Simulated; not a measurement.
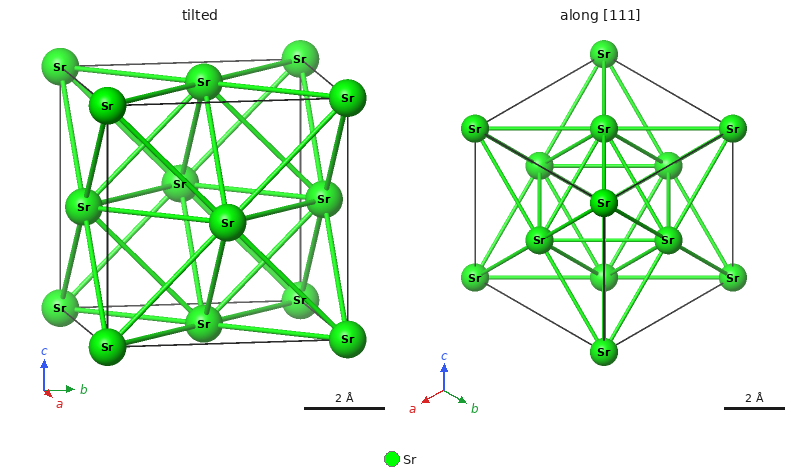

Shown here is a ball-and-stick view of the crystal, taken slightly off an axis and along [111]. The conventional unit cell is outlined; an atom on or near a face, edge or corner is repeated at each equivalent position.

The element is strontium. The lattice is face-centred cubic and the space group Fm-3m (No. 225). The structure is of the kind named face-centred cubic (Cu type). The cell holds four atoms. The neighbours of Sr are twelve Sr in a cuboctahedral arrangement at about 4.3 Å. The bonds build a three-dimensional framework.

Source of the structure: a structure as deposited in the Crystallography Open Database. Earlier steps of the study may have refined or changed the cell and positions. It went into a calculation with the program.

The run behind this needed 0.2 s of wall time on 4 threads (processor not recorded). The program was a development build.
